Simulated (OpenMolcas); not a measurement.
# C3H4 (propyne) at HF/ANO-S-MB

Wanted: a single-point energy of C3H4 (propyne). 

The calculation is run with OpenMolcas 26.06.

**The experiment to reproduce.**

NIST CCCBDB quotes, for the gas: dipole moment 0.78 D.

How close the calculation comes is told at the end.

### 1 Starting point

C3H4: 7 atoms, total charge 0, spin state singlet. As SMILES, `C#CC`. The coordinates come from a PBE0-D4/def2-TZVP relaxation.

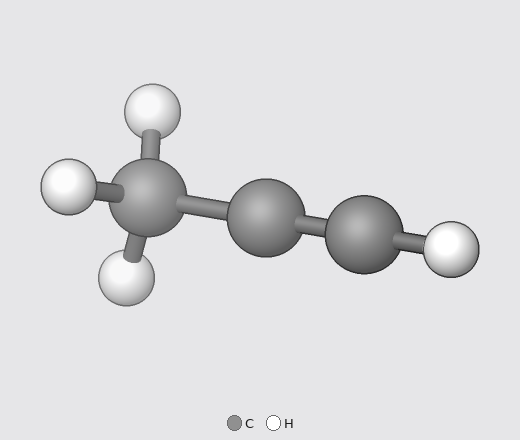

The structure, seen from a chosen angle (carbon grey, hydrogen white).

### 2 The energy at HF/ANO-S-MB

step1.input reads:

```
* C3H4 Hartree-Fock
&GATEWAY
Coord
7
angstrom
C       -1.347190      -0.669570      -0.791960
C       -0.396330      -0.196990      -0.233110
C        0.752130       0.373790       0.442180
H       -2.190260      -1.088470      -1.287720
H        1.261230       1.096880      -0.199350
H        0.449670       0.887820       1.357540
H        1.470770      -0.403460       0.712420
Basis = ANO-S-MB
Group = NoSym
&SEWARD
&SCF
PrOrbitals = 0
```

Started as:

```console
export MOLCAS_MEM=1860
pymolcas step1.input > step1.log
```

The log of the run:

```text
--- Start Module: gateway ---

                                              &GATEWAY

                       available to each process: 1.9 GB of memory, 1 thread

++    Symmetry information:
      ---------------------

                    Character Table for C1

                             E
                    a        1  x, y, xy, Rz, z, xz, Ry, yz, Rx, I
--

++    Basis set information:
      ----------------------

      Basis set label: C.ANO-S...2S1P.

      Electronic valence basis set:
      ------------------
      Associated Effective Charge   6.000000 au
      Associated Actual Charge      6.000000 au
      Nuclear Model: Point charge

      Shell  nPrim  nBasis  Cartesian Spherical Contaminant
         s      10       2        X
         p       6       1        X

      Basis set label: H.ANO-S...1S.

      Electronic valence basis set:
      ------------------
      Associated Effective Charge   1.000000 au
      Associated Actual Charge      1.000000 au
      Nuclear Model: Point charge

      Shell  nPrim  nBasis  Cartesian Spherical Contaminant
         s       7       1        X
--

++    Molecular structure info:
      -------------------------

[... 122 lines left out ...]
      Nuclear repulsion energy =   58.94534377
[... 40 lines left out ...]
++ Convergence information
                                   SCF        iterations: Energy and convergence statistics
[... 13 lines left out ...]
       Convergence after   9 Iterations
[... 3 lines left out ...]
 *                                             SCF/KS-DFT Program, Final results                                             *
 *                                                       Final Results                                                       *
[... 40 lines left out ...]
      Total       -0.2460  -0.0316  -0.4624   0.1927   0.1824   0.1824   0.1824
--

++    Natural Bond Order analysis
      ---------------------------
      Based on LoProp computed density
      -------------------------------------------------------------------------------------
      Atom A       Atom B       Bond Order
      -------------------------------------------------------------------------------------
      NBO located      0.995 non-bonded electrons on atom C1
      NBO located      0.994 non-bonded electrons on atom C2
      NBO located      0.996 non-bonded electrons on atom C3
      NBO located      0.908 non-bonded electrons on atom C3
      The remaining    9.722 electrons are to be considered as diffuse
--

++    Molecular properties:
      ---------------------

      Charge (e):
                      =   -0.0000
      Dipole Moment (debye):
      Origin of the operator (angstrom)=   -0.2722   -0.1353   -0.1601
                   X=  6.8619E-01               Y=  3.4115E-01               Z=  4.0338E-01           Total=  8.6600E-01
      Quadrupole Moment (debye*angstrom):
      Origin of the operator (angstrom)=   -0.2722   -0.1353   -0.1601
                  XX= -2.1778E+01              XY=  2.1303E+00              XZ=  2.5204E+00              YY= -2.5006E+01
                  YZ=  1.2525E+00              ZZ= -2.4583E+01
      In traceless form (debye*angstrom)
                  XX=  3.0166E+00              XY=  3.1954E+00              XZ=  3.7806E+00              YY= -1.8257E+00
                  YZ=  1.8787E+00              ZZ= -1.1908E+00
--

--- Stop Module: scf /rc=_RC_ALL_IS_WELL_ ---

.##################.
.# Happy landing! #.
.##################.

    Timing: Wall=1.52 User=1.19 System=0.32
```

It took 1.8 s on 1 thread of Arm Neoverse V1, shared host; peak memory 0.37 GiB.

### 3 Outcome

Level: HF/ANO-S-MB.

| quantity | value |
| --- | --- |
| total energy | -115.57909 Eh |
| dipole moment | 0.87 D |
| HOMO energy | -13.56 eV |
| LUMO energy | 4.26 eV |
| HOMO–LUMO gap | 17.82 eV |

What this shows: Mulliken charges run from -0.74 on C3 to +0.28 on H4. Experiment gives 0.78 D for the dipole moment (NIST CCCBDB), so the computed value is 0.09 D (11 %) too high.
